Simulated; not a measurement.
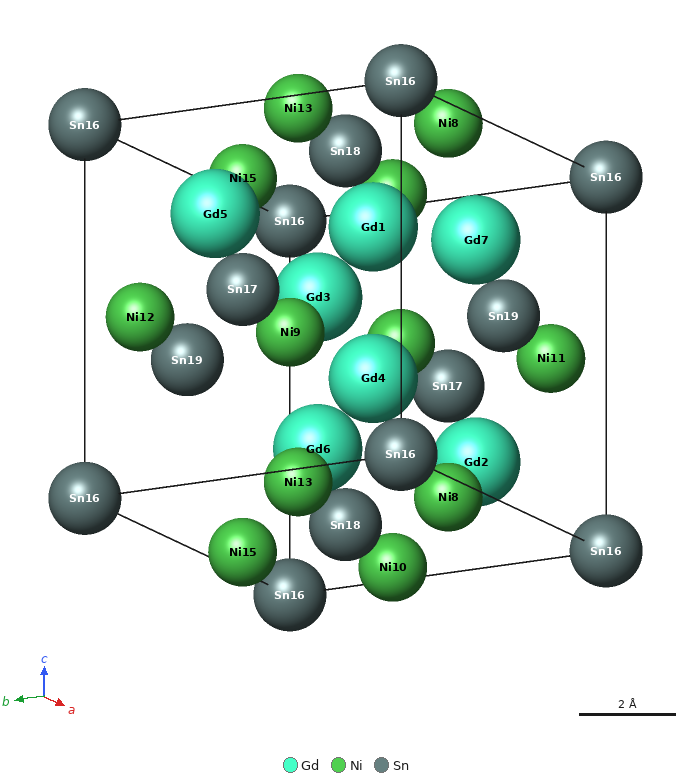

Figure 1. The starting structure (spheres-only view of the cell of the calculation, seen at an oblique angle; atoms are numbered from 1 in the order of the input). An atom can appear more than once, as a periodic image.

**Run report: Gd$_{7}$Ni$_{8}$Sn$_{4}$ (charge +0.5), geometry relaxation (part 1 of 4)**

The run: geometry relaxation of Gd$_{7}$Ni$_{8}$Sn$_{4}$ (defect cell, 19 atoms in the cell, total charge +0.5). Method and program: DFT, PBE, plane waves, PAW, spin-polarised.

The structure derives from a Materials Project entry. Some settings of this run were made unusual or wrong on purpose. Figures and captions count atoms from 1; the log counts them from 0 in places.

## Output
```
The last accepted step is kept in [file] (removed where the run ends without a failure and the disk answers)
Engine: dft, x86_64-unknown-linux-gnu
Pseudopotentials: kind: paw
Pseudopotential: Gd, paw, valence charge 18, recommended cutoff 420 eV (normal), Gd.paw
Pseudopotential: Ni, paw, valence charge 18, recommended cutoff 420 eV (normal), Ni.paw
Pseudopotential: Sn, paw, valence charge 14, recommended cutoff 420 eV (normal), Sn.paw
Functional definition: PBE
  parameter kappa = 0.804
  parameter beta = 0.06672455060314922
  exchange = pbe_x(kappa = kappa, mu = beta*pi^2/3)
  correlation = pbe_c(beta = beta)
Crystal: 19 atoms, lattice volume = 411.456 Å³
Basis set: ecut = 420 eV, 8049 PW (Γ), exchange–correlation on 96×96×120 points (8 copies of the dense FFT grid, shifted against one another)
Bands: 228, of which v1, the nominal top of the filled ones, is band 163 counted from 1 (162 counted from 0)
Symmetry: 4 space group operations
Space group: Cmm2 (ITA 35), of the structure as read, at distance tolerance 7.4e-5 Å
Magnetic group: BNS 35.165 (UNI 263), of the structure as read, at distance tolerance 7.4e-5 Å
k-points: 8 of 27 (time reversal used)
Non-local potential: Gd, projectors of the file, l = 0: 3, l = 1: 2, l = 2: 2, l = 3: 3
Non-local potential: Ni, projectors of the file, l = 0: 3, l = 1: 2, l = 2: 3, l = 3: 1
Non-local potential: Sn, projectors of the file, l = 0: 2, l = 1: 2, l = 2: 2, l = 3: 2
PAW form: soft (Blöchl's): semilocal exchange-correlation on the pseudo side does not see the compensation charge
PAW one-centre angular grid: Gd, 590 points (default); XC on 64 Gauss nodes
PAW one-centre angular grid: Ni, 590 points (default); XC on 64 Gauss nodes
PAW one-centre angular grid: Sn, 590 points (default); XC on 64 Gauss nodes
Initial density: superposition of atomic densities (chi_scale 0.1, normalization cell, long waves kept (reshape's long-wave potential 0.03 eV rms))
Starting moments: Σ|m| = 53.83 μB on 7 of 19 sites
Initial wavefunctions: pseudopotential atomic-orbital guess
Functional: x = pbe(κ = 0.804, μ = 0.2195149727645171), c = pbe(β = 0.06672455060314922)
SCF iter   1: F=—  HF=-136139.472883 eV  |F-HF|=—  |Δ(HF+E_count)|=         —  Δρ=1.97e-1 (↑1.64e-1 ↓1.97e-1)  dr2=2.97e1  dr2_m=1.21e2  M=53.131 μB ∫|m|=54.143 μB  β_m=1.00  ethr=3.10e-3  ⟨swp⟩=5.8  Hψ=12913  notcnv=0  defer=101
preconditioner: auto → Kerker (q_TF=auto, 2.624 Å⁻¹)  [metal: Δε(μ)=0.030 eV  Ē_g=10.682 eV  σ=0.050 eV  W_gap=0.33  n_scr=116 (ndim 8)  ℏωp=28.8 eV  f_vac=0.020  D(μ)=17.06/eV (n_scr^D=136)]
spin=Collinear: Kerker preconditioning applied to the charge; magnetization (m = ρ↑ − ρ↓) channel mixes plain (no charge-response kernel on spin).
SCF iter   2: F=—  HF=-136118.679640 eV  |F-HF|=—  |Δ(HF+E_count)|=    2.08e1  Δρ=6.60e-2 (↑3.56e-2 ↓6.60e-2)  dr2=4.24e1  dr2_m=2.59e0  M=46.603 μB ∫|m|=47.394 μB  β_m=0.16  ethr=3.10e-3  ⟨swp⟩=2.5  Hψ=6866  notcnv=0  defer=529
Mixer restart at iter 2: flushing history
SCF iter   3: F=—  HF=-136131.806017 eV  |F-HF|=—  |Δ(HF+E_count)|=    1.31e1  Δρ=4.31e-2 (↑3.02e-2 ↓4.31e-2)  dr2=2.43e1  dr2_m=1.13e0  M=51.103 μB ∫|m|=51.739 μB  β_m=0.31  ethr=3.10e-3  ⟨swp⟩=3.1  Hψ=7536  notcnv=0  defer=537
Mixer restart at iter 3: flushing history
SCF iter   4: F=—  HF=-136134.775400 eV  |F-HF|=—  |Δ(HF+E_count)|=    2.97e0  Δρ=2.83e-2 (↑1.64e-2 ↓2.83e-2)  dr2=1.26e1  dr2_m=4.94e-1  M=50.573 μB ∫|m|=51.371 μB  β_m=0.19  ethr=3.10e-3  ⟨swp⟩=2.5  Hψ=5205  notcnv=0  defer=517
Mixer restart at iter 4: flushing history
SCF iter   5: F=—  HF=-136142.244913 eV  |F-HF|=—  |Δ(HF+E_count)|=    7.47e0  Δρ=1.71e-2 (↑1.03e-2 ↓1.71e-2)  dr2=6.20e0  dr2_m=2.12e-1  M=50.031 μB ∫|m|=51.015 μB  β_m=0.30  ethr=3.10e-3  ⟨swp⟩=2.9  Hψ=5137  notcnv=0  defer=517
SCF iter   6: F=—  HF=-136149.421113 eV  |F-HF|=—  |Δ(HF+E_count)|=    7.18e0  Δρ=2.05e-2 (↑1.72e-2 ↓2.05e-2)  dr2=7.79e0  dr2_m=1.75e-1  M=50.143 μB ∫|m|=51.039 μB  β_m=0.30  ethr=1.90e-3  ⟨swp⟩=2.0  Hψ=5560  notcnv=0  defer=532
SCF iter   7: F=—  HF=-136152.269267 eV  |F-HF|=—  |Δ(HF+E_count)|=    2.85e0  Δρ=7.48e-3 (↑6.65e-3 ↓7.48e-3)  dr2=1.08e0  dr2_m=7.78e-2  M=49.794 μB ∫|m|=50.932 μB  β_m=0.30  ethr=1.90e-3  ⟨swp⟩=2.6  Hψ=4745  notcnv=0  defer=532
SCF iter   8: F=—  HF=-136153.913768 eV  |F-HF|=—  |Δ(HF+E_count)|=    1.64e0  Δρ=9.55e-3 (↑9.55e-3 ↓8.94e-3)  dr2=1.19e0  dr2_m=5.43e-2  M=49.771 μB ∫|m|=50.874 μB  β_m=0.30  ethr=3.33e-4  ⟨swp⟩=3.0  Hψ=5835  notcnv=0  defer=534
SCF iter   9: F=—  HF=-136154.711536 eV  |F-HF|=—  |Δ(HF+E_count)|=   7.98e-1  Δρ=6.29e-3 (↑6.29e-3 ↓4.32e-3)  dr2=3.89e-1  dr2_m=4.14e-2  M=49.650 μB ∫|m|=50.864 μB  β_m=1.00  ethr=3.33e-4  ⟨swp⟩=2.7  Hψ=4417  notcnv=0  defer=534
SCF iter  10: F=—  HF=-136155.076685 eV  |F-HF|=—  |Δ(HF+E_count)|=   3.65e-1  Δρ=4.30e-3 (↑4.30e-3 ↓4.20e-3)  dr2=3.40e-1  dr2_m=4.16e-3  M=49.535 μB ∫|m|=50.705 μB  β_m=0.30  ethr=1.19e-4  ⟨swp⟩=2.6  Hψ=4217  notcnv=0  defer=534
SCF iter  11: F=—  HF=-136155.286722 eV  |F-HF|=—  |Δ(HF+E_count)|=   2.10e-1  Δρ=2.37e-3 (↑2.37e-3 ↓2.27e-3)  dr2=1.10e-1  dr2_m=2.39e-3  M=49.517 μB ∫|m|=50.700 μB  β_m=0.30  ethr=1.05e-4  ⟨swp⟩=2.1  Hψ=4870  notcnv=0  defer=534
SCF iter  12: F=—  HF=-136155.375046 eV  |F-HF|=—  |Δ(HF+E_count)|=   8.83e-2  Δρ=1.85e-3 (↑1.85e-3 ↓1.46e-3)  dr2=3.41e-2  dr2_m=1.54e-3  M=49.507 μB ∫|m|=50.681 μB  β_m=1.00  ethr=3.37e-5  ⟨swp⟩=2.4  Hψ=5732  notcnv=0  defer=540
SCF iter  13: F=—  HF=-136155.437874 eV  |F-HF|=—  |Δ(HF+E_count)|=   6.28e-2  Δρ=2.07e-3 (↑1.91e-3 ↓2.07e-3)  dr2=5.72e-2  dr2_m=7.28e-4  M=49.494 μB ∫|m|=50.679 μB  β_m=1.00  ethr=1.05e-5  ⟨swp⟩=2.1  Hψ=6035  notcnv=0  defer=540
SCF iter  14: F=—  HF=-136155.466708 eV  |F-HF|=—  |Δ(HF+E_count)|=   2.88e-2  Δρ=1.50e-3 (↑1.42e-3 ↓1.50e-3)  dr2=3.27e-2  dr2_m=6.40e-5  M=49.497 μB ∫|m|=50.689 μB  β_m=1.00  ethr=1.05e-5  ⟨swp⟩=1.5  Hψ=3508  notcnv=0  defer=540
SCF iter  15: F=—  HF=-136155.481584 eV  |F-HF|=—  |Δ(HF+E_count)|=   1.49e-2  Δρ=3.85e-4 (↑3.85e-4 ↓3.29e-4)  dr2=1.89e-3  dr2_m=5.65e-5  M=49.502 μB ∫|m|=50.699 μB  β_m=0.30  ethr=1.00e-5  ⟨swp⟩=2.7  Hψ=4843  notcnv=0  defer=540
Mixer restart at iter 15: flushing history
spin-set hold released at iteration 15 (site moments contracting): the magnetisation degrees of freedom join the quasi-Newton model from the next iteration; the mixer history was flushed
SCF iter  16: F=—  HF=-136155.490797 eV  |F-HF|=—  |Δ(HF+E_count)|=   9.21e-3  Δρ=3.70e-4 (↑3.70e-4 ↓2.33e-4)  dr2=1.20e-3  dr2_m=8.51e-5  M=49.503 μB ∫|m|=50.706 μB  β_m=0.65  ethr=5.82e-7  ⟨swp⟩=2.1  Hψ=5348  notcnv=0  defer=539
SCF iter  17: F=—  HF=-136155.508372 eV  |F-HF|=—  |Δ(HF+E_count)|=   1.76e-2  Δρ=3.14e-3 (↑3.07e-3 ↓3.14e-3)  dr2=1.32e-1  dr2_m=2.95e-4  M=49.521 μB ∫|m|=50.739 μB  β_m=0.41  ethr=3.69e-7  ⟨swp⟩=2.6  Hψ=6352  notcnv=0  defer=539  recentre
SCF iter  18: F=—  HF=-136155.500416 eV  |F-HF|=—  |Δ(HF+E_count)|=   7.96e-3  Δρ=3.69e-4 (↑3.69e-4 ↓1.89e-4)  dr2=9.23e-4  dr2_m=1.32e-4  M=49.504 μB ∫|m|=50.735 μB  β_m=0.58  ethr=3.69e-7  ⟨swp⟩=2.1  Hψ=6298  notcnv=0  defer=539
SCF iter  19: F=—  HF=-136155.500688 eV  |F-HF|=—  |Δ(HF+E_count)|=   2.71e-4  Δρ=5.70e-4 (↑4.73e-4 ↓5.70e-4)  dr2=4.04e-3  dr2_m=3.60e-5  M=49.508 μB ∫|m|=50.735 μB  β_m=0.58  ethr=2.84e-7  ⟨swp⟩=2.0  Hψ=6036  notcnv=0  defer=539
SCF iter  20: F=—  HF=-136155.500609 eV  |F-HF|=—  |Δ(HF+E_count)|=   7.84e-5  Δρ=3.37e-4 (↑3.37e-4 ↓1.37e-4)  dr2=9.10e-4  dr2_m=6.51e-5  M=49.500 μB ∫|m|=50.740 μB  β_m=0.63  ethr=2.84e-7  ⟨swp⟩=2.1  Hψ=5556  notcnv=0  defer=539
SCF iter  21: F=—  HF=-136155.500781 eV  |F-HF|=—  |Δ(HF+E_count)|=   1.72e-4  Δρ=4.17e-4 (↑3.99e-4 ↓4.17e-4)  dr2=2.30e-3  dr2_m=1.42e-5  M=49.503 μB ∫|m|=50.743 μB  β_m=0.44  ethr=2.80e-7  ⟨swp⟩=2.0  Hψ=4342  notcnv=0  defer=539  recentre
SCF iter  22: F=—  HF=-136155.500703 eV  |F-HF|=—  |Δ(HF+E_count)|=   7.81e-5  Δρ=1.84e-4 (↑1.84e-4 ↓9.31e-5)  dr2=3.01e-4  dr2_m=1.96e-5  M=49.501 μB ∫|m|=50.746 μB  β_m=0.42  ethr=2.80e-7  ⟨swp⟩=2.0  Hψ=3918  notcnv=0  defer=539
SCF iter  23: F=—  HF=-136155.500737 eV  |F-HF|=—  |Δ(HF+E_count)|=   3.37e-5  Δρ=5.70e-5 (↑5.70e-5 ↓4.87e-5)  dr2=5.13e-5  dr2_m=5.35e-6  M=49.500 μB ∫|m|=50.748 μB  β_m=0.67  ethr=9.24e-8  ⟨swp⟩=2.0  Hψ=3765  notcnv=0  defer=539
SCF iter  24: F=-136155.500751 eV  HF=-136155.500763 eV  |F-HF|=1.20e-5  |Δ(HF+E_count)|=   2.66e-5  Δρ=2.18e-5 (↑2.18e-5 ↓2.08e-5)  dr2=1.62e-5  dr2_m=3.55e-7  M=49.500 μB ∫|m|=50.753 μB  ethr=6.91e-9  ⟨swp⟩=10.7  Hψ=18972  notcnv=0
SCF 1 converged in 24 iterations: F = -136155.500751 eV  dr2 = 1.62e-5
  greatest PAW one-centre occupation: 1.001 electrons in one spin orbital (limit 2), on the Ni atom at site 14 (counted from 0), in its partial waves of l = 1
relax step   1: F+E_penalty+E_count = -136155.50075115 eV  Δ(F+E_penalty+E_count) = +0.000e0 eV  max|allowed force component| = 4.700e-1 eV/Å  Δτ_max = 0.0000 Å  (24 SCF iters, dr2 threshold 2.25e-5 eV, accepted)
Initial density: handed on by an earlier stage of this run
Starting moments: Σ|m| = 53.83 μB on 7 of 19 sites; this step starts from the density that it was given
Initial wavefunctions: those handed on with the density
iter 1 solved again at ethr=3.58e-4 eV; its pass at ethr=3.10e-3 eV (dr2=1.16e0 eV) is discarded
SCF iter   1: F=—  HF=-136153.649846 eV  |F-HF|=—  |Δ(HF+E_count)|=         —  Δρ=3.99e-2 (↑3.40e-2 ↓3.99e-2)  dr2=1.17e0  dr2_m=5.02e0  M=49.812 μB ∫|m|=50.766 μB  β_m=0.30  ethr=3.58e-4  ⟨swp⟩=1.1  Hψ=14234  notcnv=0  defer=537
preconditioner: auto → Kerker (q_TF=auto, 2.624 Å⁻¹)  [metal: Δε(μ)=0.013 eV  Ē_g=11.227 eV  σ=0.050 eV  W_gap=0.15  n_scr=116 (ndim 8)  ℏωp=28.8 eV  f_vac=0.031  D(μ)=11.57/eV (n_scr^D=72)]
spin=Collinear: Kerker preconditioning applied to the charge; magnetization (m = ρ↑ − ρ↓) channel mixes plain (no charge-response kernel on spin).
SCF iter   2: F=—  HF=-136154.623044 eV  |F-HF|=—  |Δ(HF+E_count)|=   9.73e-1  Δρ=2.99e-2 (↑2.61e-2 ↓2.99e-2)  dr2=9.73e-1  dr2_m=2.64e0  M=49.691 μB ∫|m|=50.776 μB  β_m=0.55  ethr=3.58e-4  ⟨swp⟩=2.6  Hψ=5705  notcnv=0  defer=537
SCF iter   3: F=—  HF=-136155.995474 eV  |F-HF|=—  |Δ(HF+E_count)|=    1.37e0  Δρ=3.70e-2 (↑3.70e-2 ↓3.45e-2)  dr2=1.88e1  dr2_m=7.26e-1  M=49.721 μB ∫|m|=50.623 μB  β_m=0.24  ethr=2.99e-4  ⟨swp⟩=4.1  Hψ=7030  notcnv=0  defer=537  recentre
SCF iter   4: F=—  HF=-136155.337841 eV  |F-HF|=—  |Δ(HF+E_count)|=   6.58e-1  Δρ=1.56e-2 (↑1.38e-2 ↓1.56e-2)  dr2=4.52e-1  dr2_m=7.23e-1  M=49.771 μB ∫|m|=50.737 μB  β_m=0.31  ethr=2.99e-4  ⟨swp⟩=3.1  Hψ=7201  notcnv=0  defer=541
SCF iter   5: F=—  HF=-136155.596585 eV  |F-HF|=—  |Δ(HF+E_count)|=   2.59e-1  Δρ=1.41e-3 (↑1.41e-3 ↓1.29e-3)  dr2=3.71e-2  dr2_m=1.72e-3  M=49.744 μB ∫|m|=50.706 μB  β_m=0.42  ethr=1.39e-4  ⟨swp⟩=2.2  Hψ=6043  notcnv=0  defer=542
SCF iter   6: F=—  HF=-136155.595469 eV  |F-HF|=—  |Δ(HF+E_count)|=   1.12e-3  Δρ=2.02e-3 (↑1.82e-3 ↓2.02e-3)  dr2=7.19e-2  dr2_m=1.14e-3  M=49.755 μB ∫|m|=50.679 μB  β_m=0.42  ethr=1.14e-5  ⟨swp⟩=2.0  Hψ=4493  notcnv=0  defer=542
SCF iter   7: F=—  HF=-136155.593723 eV  |F-HF|=—  |Δ(HF+E_count)|=   1.75e-3  Δρ=1.82e-3 (↑1.82e-3 ↓1.34e-3)  dr2=4.66e-2  dr2_m=5.88e-4  M=49.754 μB ∫|m|=50.673 μB  β_m=0.38  ethr=1.14e-5  ⟨swp⟩=2.0  Hψ=4476  notcnv=0  defer=542
SCF iter   8: F=—  HF=-136155.591009 eV  |F-HF|=—  |Δ(HF+E_count)|=   2.71e-3  Δρ=8.39e-4 (↑8.13e-4 ↓8.39e-4)  dr2=1.40e-2  dr2_m=8.45e-5  M=49.755 μB ∫|m|=50.657 μB  β_m=0.40  ethr=1.14e-5  ⟨swp⟩=2.0  Hψ=3985  notcnv=0  defer=542
SCF iter   9: F=—  HF=-136155.590638 eV  |F-HF|=—  |Δ(HF+E_count)|=   3.71e-4  Δρ=5.37e-4 (↑5.37e-4 ↓5.18e-4)  dr2=6.64e-3  dr2_m=5.06e-5  M=49.754 μB ∫|m|=50.652 μB  β_m=0.44  ethr=4.31e-6  ⟨swp⟩=1.1  Hψ=3111  notcnv=0  defer=542
SCF iter  10: F=—  HF=-136155.590633 eV  |F-HF|=—  |Δ(HF+E_count)|=   4.76e-6  Δρ=1.27e-4 (↑1.27e-4 ↓1.26e-4)  dr2=3.68e-4  dr2_m=2.88e-6  M=49.747 μB ∫|m|=50.641 μB  β_m=0.44  ethr=2.04e-6  ⟨swp⟩=1.1  Hψ=3599  notcnv=0  defer=542
SCF iter  11: F=—  HF=-136155.590619 eV  |F-HF|=—  |Δ(HF+E_count)|=   1.46e-5  Δρ=6.77e-5 (↑5.92e-5 ↓6.77e-5)  dr2=8.75e-5  dr2_m=1.07e-6  M=49.746 μB ∫|m|=50.640 μB  β_m=0.48  ethr=1.13e-7  ⟨swp⟩=1.9  Hψ=3729  notcnv=0  defer=542
SCF iter  12: F=—  HF=-136155.590624 eV  |F-HF|=—  |Δ(HF+E_count)|=   5.01e-6  Δρ=1.05e-4 (↑1.05e-4 ↓1.03e-4)  dr2=1.63e-4  dr2_m=8.50e-7  M=49.744 μB ∫|m|=50.637 μB  β_m=0.42  ethr=2.69e-8  ⟨swp⟩=2.0  Hψ=4498  notcnv=0  defer=537
SCF iter  13: F=-136155.590611 eV  HF=-136155.590618 eV  |F-HF|=7.41e-6  |Δ(HF+E_count)|=   5.57e-6  Δρ=2.26e-5 (↑1.97e-5 ↓2.26e-5)  dr2=1.22e-5  dr2_m=1.35e-7  M=49.745 μB ∫|m|=50.638 μB  ethr=4.24e-9  ⟨swp⟩=11.1  Hψ=17546  notcnv=0
SCF 2 converged in 13 iterations: F = -136155.590611 eV  dr2 = 1.22e-5
  greatest PAW one-centre occupation: 1.001 electrons in one spin orbital (limit 2), on the Ni atom at site 12 (counted from 0), in its partial waves of l = 1
relax step   2: F+E_penalty+E_count = -136155.59061061 eV  Δ(F+E_penalty+E_count) = -8.986e-2 eV  max|allowed force component| = 2.712e-1 eV/Å  Δτ_max = 0.1666 Å  (13 SCF iters, dr2 threshold 1.38e-5 eV, accepted)
```

Time and hardware: the run behind this (19 atoms in its input) needed 64 s of wall time on 8 threads of AMD EPYC 9R45 (Zen 5), with a peak memory of 4 GiB. Command: `dft run input.yaml --threads 8 --pin off --max-ram 14336MiB --backend cpu --events-out ev --progress --plain --runs-dir out`. The host was shared, and the program was a development build.
